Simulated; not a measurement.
# SiO2 (P2_1): the dielectric response by several routes, part 2 of 2

Aim: the electronic dielectric constant of SiO2 (P2_1) by perturbation theory, a sum over states and the RPA step of G0W0.

Linear response on LDA, plane waves, PAW. Known limits of the many-body steps: not at the basis limit; coarse k mesh.

So far. Step 2 (Response to a homogeneous field): One over ε∞ averages 0.44, above the quarter of exact exchange in PBE0, which should therefore fall short. Step 3 (Independent-particle spectrum): The sum gives ε∞ = 2.39, 2.40 and 2.38 without local fields.

## Step 3: Independent-particle spectrum (continued)

Level of this step: independent-particle optics on LDA, plane waves, PAW; PAW set soft_1.

Independent particles, no local fields, Gaussian width 0.2 eV. The ε₁ by photon energy:

| photon energy (eV) | xx | yy | zz |
| --- | --- | --- | --- |
| 0 | 2.36 | 2.37 | 2.35 |
| 1 | 2.37 | 2.38 | 2.36 |
| 2 | 2.40 | 2.41 | 2.39 |
| 3 | 2.45 | 2.46 | 2.44 |
| 4 | 2.53 | 2.54 | 2.52 |
| 5 | 2.66 | 2.67 | 2.65 |
| 6 | 2.88 | 2.90 | 2.86 |
| 7 | 3.33 | 3.36 | 3.30 |
| 8 | 3.81 | 3.87 | 3.72 |
| 9 | 4.46 | 4.53 | 4.21 |
| 10 | 2.20 | 2.19 | 2.67 |
| 11 | 1.80 | 1.74 | 2.29 |
| 12 | 1.72 | 1.65 | 1.11 |
| 13 | 1.57 | 1.50 | 1.53 |
| 14 | 1.94 | 1.96 | 1.83 |
| 15 | 0.903 | 0.864 | 1.36 |
| 16 | 0.508 | 0.479 | 0.635 |
| 17 | 0.638 | 0.578 | 0.543 |
| 18 | 0.419 | 0.240 | 0.370 |
| 19 | 0.0798 | 0.194 | 0.188 |
| 20 | 0.273 | 0.288 | 0.209 |
| 21 | 0.284 | 0.279 | 0.278 |
| 22 | 0.244 | 0.331 | 0.337 |
| 23 | 0.267 | 0.339 | 0.242 |
| 24 | 0.357 | 0.381 | 0.343 |
| 25 | 0.390 | 0.449 | 0.410 |

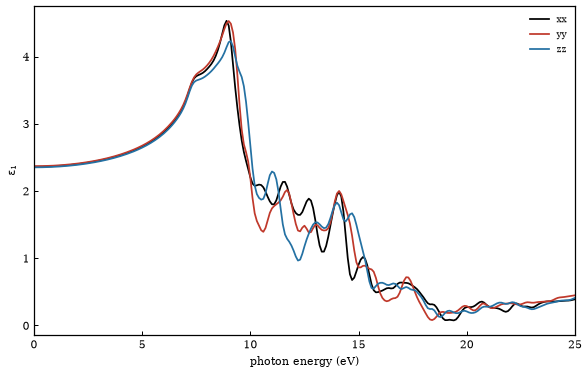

ε₁ against photon energy.

## Step 4: RPA screening from the G0W0 run

G0W0 replaces the xc potential by the self-energy, built once from these orbitals. Only a window of levels is corrected, while the sums run over the empty bands that the input names. This step takes PAW set soft_1 files.

This step: G0W0 on LDA, plane waves, PAW; PAW set soft_1.

File input.yaml:

```yaml
crystal:
  lattice:
    - [4.9307837218, 0.0, 0.0]
    - [0.0, 8.17971366, 0.0]
    - [-2.3780493166, 0.0, 4.4040313598]
  atoms:
    - { symbol: Si, position: [0.58146214, 0.9377826, 0.34949101] }
    - { symbol: Si, position: [0.74575334, 0.56365971, 0.3062191] }
    - { symbol: Si, position: [0.41853786, 0.4377826, 0.65050899] }
    - { symbol: Si, position: [0.25424666, 0.06365971, 0.6937809] }
    - { symbol: O, position: [0.45117988, 0.94626616, 0.59021594] }
    - { symbol: O, position: [0.65077594, 0.75068899, 0.3094447] }
    - { symbol: O, position: [0.10910545, 0.54541515, 0.53409971] }
    - { symbol: O, position: [0.67750332, 0.51128639, 0.96943849] }
    - { symbol: O, position: [0.54882012, 0.44626616, 0.40978406] }
    - { symbol: O, position: [0.34922406, 0.25068899, 0.6905553] }
    - { symbol: O, position: [0.89089455, 0.04541515, 0.46590029] }
    - { symbol: O, position: [0.32249668, 0.01128639, 0.03056151] }
kpoints:
  mp_grid: { grid: [4, 2, 4] }
hamiltonian:
  xc: lda
  pseudopotentials: { kind: paw, paw: { folder: soft_1 }, xc_functional: pbe }
scf:
  occupations: { method: fixed }
gw:
  n_empty_bands: 974
  ecut_chi: 180.0
  qp_bands: [v4, c4]
  qp_kpoints: band_edges
  screening: { model: contour_deformation }
```

Run with:

```console
$ dft run input.yaml --threads 3 --pin off --max-ram 92160MiB --backend cuda --events-out ev --progress --plain --runs-dir out --devices 1 --max-vram 13GiB
```

Numbers of over 12 decimals in the logs are rounded to 6 here.

Output:

```text
GPUs: using 1 of 1 available (devices: 1).
[...]
GPU FFT provider: cuFFT
GPU libraries: cuBLAS 13.8.2, cuFFT 12.4.0, cuSOLVER 12.3.4
Crystal: 12 atoms, lattice volume = 177.625 Å³
Basis set: ecut = 420 eV, 3479 PW (Γ)
Bands: 44, of which v1, the nominal top of the filled ones, is band 32 counted from 1 (31 counted from 0)
Symmetry: 2 space group operations
[...]
k-points: 20 of 32
[...]
0    36      9.5894    -6.0156    -3.9413   -11.8351  0.8603    11.4906    11.4676  root
[...]
19    33      8.9359    -7.1104    -3.5730   -12.3895  0.8603    10.6604    10.6420  root
    19    34      8.9359    -7.1104    -3.5730   -12.3895  0.8603    10.6604    10.6420  root
    19    35      9.4016    -6.8595    -3.4489   -11.9954  0.8601    11.1069    11.0886  root
    19    36      9.4016    -6.8595    -3.4489   -11.9954  0.8601    11.1069    11.0886  root
[key lines of the parts left out:]
SCF converged after 10 iterations
Free energy (F): -6890.758607 eV
Fermi energy:    0.723056 eV
```

Run time: 2.4 min. Hardware: 1 × NVIDIA H100 80GB HBM3 (shared by 6 runs) with 3 threads of AMD EPYC 7R13 (Zen 3), shared host; peak memory 5.3 GiB.

Numbers from this step:

| Item | Value |
| --- | --- |
| bands summed | 1006 |
| RPA ε∞ on this mesh (eigenvalues) | 2.175, 2.177, 2.182 |
| plane waves in the screening matrix | 985 |
| G0W0 gap on the mesh | 8.733 eV |
| k of the valence top | 0, 0, 0 |
| k of the conduction bottom | 0, 0, 0 |
| starting gap on the mesh | 5.511 eV |
| least direct G0W0 gap on the computed points | 8.733 eV |

The gap on the mesh goes from 5.51 eV to 8.73 eV, a correction of +3.22 eV. Between the two edge states, bare exchange in place of the xc potential would open the gap by 10.32 eV, and correlation takes back 7.10 eV.

Mean over the mesh in bins of 0.25 1/Å. Static inverse dielectric function, diagonal against length of q+G:

| length of q+G (Å⁻¹) | static inverse dielectric function, diagonal |
| --- | --- |
| 0.36 | 0.480 |
| 1.02 | 0.578 |
| 1.75 | 0.710 |
| 2.51 | 0.813 |
| 3.24 | 0.879 |
| 3.75 | 0.909 |
| 4.50 | 0.939 |
| 5.25 | 0.960 |
| 6.00 | 0.975 |
| 6.75 | 0.986 |

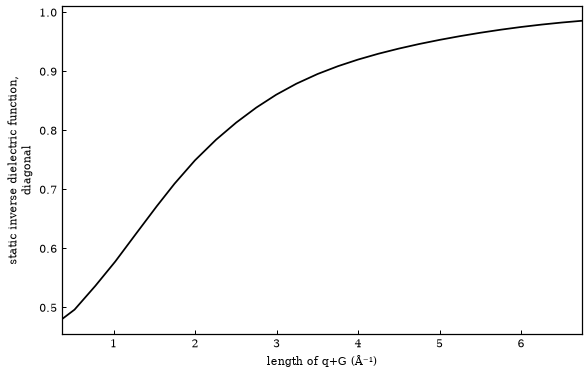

Static inverse dielectric function, diagonal, plotted against length of q+G.

## Step 5: The values together

Times are wall times on 1 × NVIDIA H100 80GB HBM3 (shared by 6 runs) with 3 threads of AMD EPYC 7R13 (Zen 3), shared host, good to a factor of about two.

| method | mesh | ε∞, low | middle | high | mean | time |
| --- | --- | --- | --- | --- | --- | --- |
| perturbation theory (local fields and xc kernel) | 6×4×6 | 2.25 | 2.25 | 2.26 | 2.26 | 36 s |
| sum over states (no local fields) | 6×4×6 | 2.38 | 2.39 | 2.40 | 2.39 | 90 s |
| RPA with local fields, on the GW mesh | 4×2×4 | 2.18 | 2.18 | 2.18 | 2.18 | 2.4 min |

## Step 6: Outcome

| Quantity | Value |
| --- | --- |
| perturbation theory (local fields and xc kernel) | 2.25, 2.25, 2.26 |
| sum over states (no local fields) | 2.38, 2.39, 2.40 |
| RPA with local fields, on the GW mesh | 2.18, 2.18, 2.18 |

What this shows: Mean Born effective charge: Si1 3.36, Si2 3.36, O5 -1.66, O6 -1.73, O7 -1.68, O8 -1.66 e. The most distinct maxima of the ε₂ (xx) lie at 9.4, 13.0 and 14.4 eV, the highest at 9.4 eV. The loss function (xx) has its highest peak at 23.2 eV. The sum without local fields gives 2.39 in the mean against 2.26 by perturbation theory; local fields lower ε∞ and the xc kernel gives part of it back, though the sum also carries the error of its own mesh. The RPA values on the 4×2×4 mesh average 0.97 times those of perturbation theory (means 2.18 and 2.26). Without the xc kernel RPA should lie a little lower, as the mean does. LDA usually puts the gap too low, which tends to raise ε∞. Ions are clamped, so the lattice part of the static constant is not in these numbers.

[Paths, hosts, dates, memory and timing lines, banners, echoed tables and standing remarks are left out of the program output.]

[Logs are printed without paths, hosts, clocks, repeated set-up lines and the standing remarks that a program may print on its own settings, such as how far it seeks lower states.]

[Runs of the session that timed out or met a known fault of the program may be left out.]

[Cells called generated may have been cut or substituted from an entry of the Crystallography Open Database or the Materials Project.]

[Hosts, paths, dates, database ids (printed as entryN), source tags and the programs' standing remarks are cut or masked in the printed files.]
